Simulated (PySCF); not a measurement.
# FCI/STO-3G run of H2CO (formaldehyde)

What is the vertical ionisation energy of H2CO (formaldehyde) at FCI/STO-3G? The job is set up through a Python script.

The calculation is run with PySCF 2.14.0.

6 further runs of the same task are left out: 6 set aside as unsound or not needed.

**Experimental background.**

NIST CCCBDB quotes, for the gas: vertical ionisation energy 10.88 eV.

How close the calculation comes is told below.

### Step 1. The molecule

H2CO has 4 atoms, charge 0, and is taken as a singlet. SMILES: `C=O`. The shape is that of a PBE0-D4/def2-TZVP optimisation.

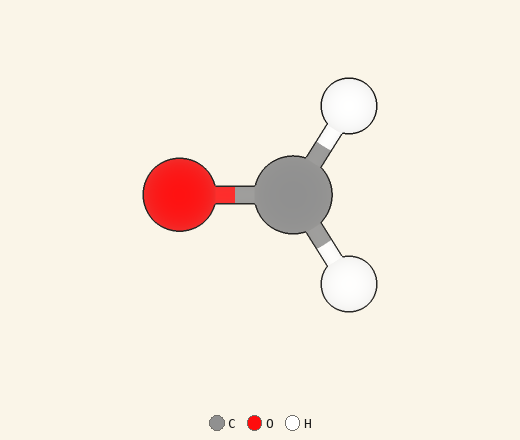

Viewed from a chosen angle; carbon grey, oxygen red, hydrogen white.

### Step 2. The energy at FCI/STO-3G

The input, input.py:

```python
# C=O
from pyscf import gto, scf, mcscf
from pyscf import fci

system = gto.M(
    atom=[
    ('C', (-0.002800, -0.002200, -0.003300)),
    ('O', (0.692000, 0.544400, 0.801300)),
    ('H', (-0.544800, 0.559700, -0.790500)),
    ('H', (-0.144300, -1.101900, -0.007500)),
],
    basis='sto-3g',
    charge=0,
    spin=0,
    max_memory=1860,
    verbose=3,
)

mf = scf.RHF(system)
mf.conv_tol = 1e-10
mf.kernel()
if not mf.converged:
    mf = mf.newton().run(mf.mo_coeff, mf.mo_occ)

cas = mcscf.CASCI(mf, mf.mo_coeff.shape[-1] - 2, (system.nelec[0] - 2, system.nelec[1] - 2))  # full CI above the frozen core
cas.fcisolver = fci.direct_spin0.FCI(system)  # even spin states alone
cas.kernel()
print('<S^2> = %.4f' % cas.fcisolver.spin_square(cas.ci, cas.ncas, cas.nelecas)[0])
etot = cas.e_tot
print('E(%s) = %.9f' % ('FCI', etot))
```

On the command line:

```
$ OMP_NUM_THREADS=1 python input.py
```

The program printed:

```text
converged SCF energy = -112.353177641695
CASCI E = -112.495260670847  E(CI) = -39.9317971572332  S^2 = 0.0000000
<S^2> = 0.0000
E(FCI) = -112.495260671
```

Run time: 0.84 s. Hardware: 1 thread of Arm Neoverse V2, shared host; peak memory 0.12 GiB.

### Step 3. The doublet cation

The input, input.py:

```python
from pyscf import gto, mcscf

system = gto.M(
    atom='C -0.002800 -0.002200 -0.003300; O 0.692000 0.544400 0.801300; H -0.544800 0.559700 -0.790500; H -0.144300 -1.101900 -0.007500',
    spin=1,
    verbose=4,
    charge=1,
    max_memory=1860,
    basis='sto-3g',
)

calc0 = system.ROHF()
calc0.conv_tol = 1e-10
calc0.kernel()
if not calc0.converged:
    calc0 = calc0.newton().run(calc0.mo_coeff, calc0.mo_occ)

cas = mcscf.CASCI(calc0, calc0.mo_coeff.shape[-1] - 2, (system.nelec[0] - 2, system.nelec[1] - 2))  # full CI above the frozen core
cas.fix_spin_(ss=0.75)
cas.kernel()
e_final = cas.e_tot
print('Final energy', e_final)
```

On the command line:

```
$ OMP_NUM_THREADS=1 python input.py
```

The program printed:

```text
PySCF version 2.14.0

[INPUT] num. atoms = 4
[INPUT] num. electrons = 15
[INPUT] charge = 1
[INPUT] spin (= nelec alpha-beta = 2S) = 1
[INPUT] symmetry False subgroup None
[INPUT] Mole.unit = angstrom
[INPUT] Symbol           X                Y                Z      unit          X                Y                Z       unit  Magmom
[INPUT]  1 C     -0.002800000000  -0.002200000000  -0.003300000000 AA   -0.005291233149  -0.004157397474  -0.006236096211 Bohr   0.0
[INPUT]  2 O      0.692000000000   0.544400000000   0.801300000000 AA    1.307690478199   1.028766902213   1.514237543614 Bohr   0.0
[INPUT]  3 H     -0.544800000000   0.559700000000  -0.790500000000 AA   -1.029522792663   1.057679711919  -1.493828501469 Bohr   0.0
[INPUT]  4 H     -0.144300000000  -1.101900000000  -0.007500000000 AA   -0.272687479775  -2.082289216658  -0.014172945934 Bohr   0.0

nuclear repulsion = 31.4580732013033
number of shells = 8
number of NR pGTOs = 36
number of NR cGTOs = 12
basis = sto-3g
ecp = {}

******** <class 'pyscf.scf.rohf.ROHF'> ********
method = ROHF
initial guess = minao
damping factor = 0
level_shift factor = 0
DIIS = <class 'pyscf.scf.diis.CDIIS'>
diis_start_cycle = 1
diis_space = 8
diis_damp = 0
SCF conv_tol = 1e-10
SCF conv_tol_grad = None
SCF max_cycles = 50
direct_scf = True
direct_scf_tol = 1e-13
num. doubly occ = 7  num. singly occ = 1
Set gradient conv threshold to 1e-05
init E= -112.526489941833
  HOMO = -0.249101249747896  LUMO = 0.113622384947212  gap/eV = 9.87021
cycle= 1 E= -111.924751814484  delta_E= 0.602  |g|= 0.555  |ddm|= 1.75
  HOMO = -0.465122523800525  LUMO = -0.184732002049524  gap/eV = 7.62981
cycle= 2 E= -111.990453341618  delta_E= -0.0657  |g|= 0.516  |ddm|= 0.763
  HOMO = -0.581771222160901  LUMO = -0.172990006497167  gap/eV = 11.12350
cycle= 3 E= -112.066264671231  delta_E= -0.0758  |g|= 0.0768  |ddm|= 0.372
  HOMO = -0.546342990688424  LUMO = -0.147311902518328  gap/eV = 10.85819
cycle= 4 E= -112.07456663998  delta_E= -0.0083  |g|= 0.0316  |ddm|= 0.194
  HOMO = -0.566670845112395  LUMO = -0.156268992963274  gap/eV = 11.16760
cycle= 5 E= -112.075007827673  delta_E= -0.000441  |g|= 0.00619  |ddm|= 0.0296
  HOMO = -0.563575177267026  LUMO = -0.156214524319645  gap/eV = 11.08485
cycle= 6 E= -112.075049251292  delta_E= -4.14e-05  |g|= 0.00181  |ddm|= 0.0148
  HOMO = -0.56339165700356  LUMO = -0.15593508152996  gap/eV = 11.08746
cycle= 7 E= -112.075051626908  delta_E= -2.38e-06  |g|= 0.000501  |ddm|= 0.00412
  HOMO = -0.56361995807993  LUMO = -0.156138190478068  gap/eV = 11.08814
cycle= 8 E= -112.07505200877  delta_E= -3.82e-07  |g|= 7.69e-05  |ddm|= 0.00146
  HOMO = -0.56355885928309  LUMO = -0.156126043163179  gap/eV = 11.08681
cycle= 9 E= -112.075052013376  delta_E= -4.61e-09  |g|= 1.04e-05  |ddm|= 0.000163
  HOMO = -0.56356607065021  LUMO = -0.156126679733337  gap/eV = 11.08699
cycle= 10 E= -112.075052013508  delta_E= -1.33e-10  |g|= 8.97e-07  |ddm|= 2.45e-05
  HOMO = -0.563565653122548  LUMO = -0.156126784762492  gap/eV = 11.08698
cycle= 11 E= -112.075052013509  delta_E= -3.13e-13  |g|= 2.21e-07  |ddm|= 1.37e-06
  HOMO = -0.563565682017687  LUMO = -0.156126774507388  gap/eV = 11.08698
Extra cycle  E= -112.075052013509  delta_E= -2.84e-14  |g|= 8.53e-08  |ddm|= 4.84e-07
converged SCF energy = -112.075052013509

******** <class 'pyscf.mcscf.casci.CASCI'> ********
CAS (6e+5e, 10o), ncore = 2, nvir = 0
natorb = False
canonicalization = True
sorting_mo_energy = False
******** <class 'pyscf.fci.addons.SpinPenaltyFCISolver'> ********
max. cycles = 200
conv_tol = 1e-08
davidson only = True
linear dependence = 1e-12
level shift = 0.001
max iter space = 12
nroots = 1
pspace_size = 400
spin = None
Density matrix diagonal elements [1.99089264 1.98159027 1.94661704 1.97927003 1.90572411 1.02810201
 0.09801076 0.02230665 0.02423642 0.02325008]
CASCI converged
CASCI E = -112.204817881493  E(CI) = -39.6405737370905  S^2 = 0.7500000
Final energy -112.20481788149345
```

Run time: 1.1 s. Hardware: 1 thread of Arm Neoverse V2, shared host; peak memory 0.13 GiB.

### Step 4. Summary of results

At FCI/STO-3G, 2 core orbitals frozen:

```
                                                   quantity          value
                                 singlet H2CO: total energy  -112.49526 Eh
         singlet H2CO: dipole moment (Hartree–Fock density)         1.50 D
          singlet H2CO: HOMO energy (Hartree–Fock orbitals)       -9.58 eV
          singlet H2CO: LUMO energy (Hartree–Fock orbitals)        7.91 eV
        singlet H2CO: HOMO–LUMO gap (Hartree–Fock orbitals)       17.49 eV
  singlet H2CO: correlation energy (2 core orbitals frozen)     -142.1 mEh
                               doublet cation: total energy  -112.20482 Eh
doublet cation: correlation energy (2 core orbitals frozen)     -129.8 mEh
         vertical ionisation energy (to the doublet cation)       7.903 eV
```

What this shows: The vertical ionisation energy comes to 7.90 eV (763 kJ/mol). The measured vertical value is 10.88 eV (NIST CCCBDB): this level is 2.98 eV (27 %) too low. In a minimal basis such a difference can be off by several eV, whatever the method.
